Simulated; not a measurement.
# Which transitions make the dielectric constant of PbI₂?

PbI₂, trigonal, space group P3̄m1 (No. 164), a = 4.555 Å and c = 6.977 Å. The program computed the response with r²SCAN, from independent transitions between the bands, on a mesh of 9 × 9 × 5 k-points with the bands interpolated in between, with Gaussian lines of 0.17 eV full width. The field points along the optic axis.

By the Kramers–Kronig relation, ε₂ at all energies fixes ε₁ at zero, which with the ions held still is ε∞.

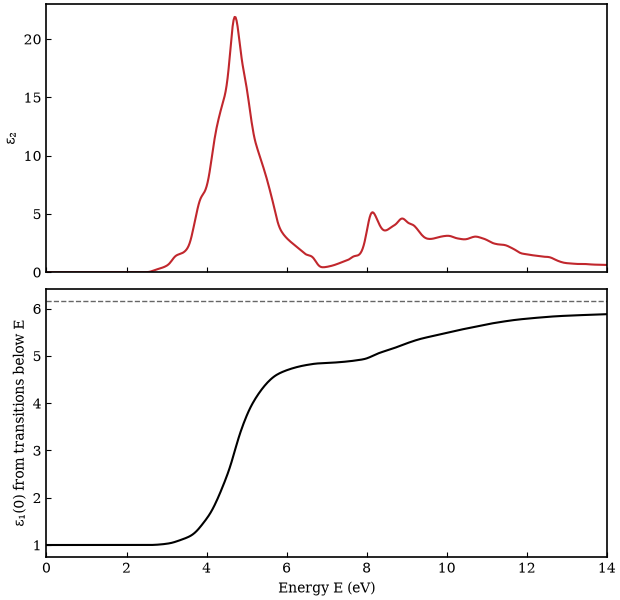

The lower curve adds up the transitions by ε₁(0) = 1 + (2/π) ∫ ε₂(E)/E dE, from zero to the energy on the axis. The dashed line marks where the run's own curve of ε₁ starts, 6.16. Half of what exceeds 1 is reached at 4.9 eV; transitions above 8 eV add 1.21. The integral ends at 5.88, so a small part comes from transitions beyond the plot. Weighted with E instead of 1/E, the same integral counts electrons: up to 14 eV it comes to 16.9 electrons for each PbI₂.

Without local fields ε∞ as a rule comes out larger than with them. The attraction between electron and hole is left out; it would move strength to lower energies. Since r²SCAN tends to underestimate gaps, a measured ε∞ is probably lower. Spin–orbit coupling, sizeable for Pb and I, isn't included.

Run time: 26 s on 4 threads of AMD EPYC 9R45 (Zen 5), shared host (SCF, optical response and bands, r2SCAN, PbI2, 3 atoms, k-mesh 6×6×4, cutoff 500 eV, dense mesh 9×9×5).
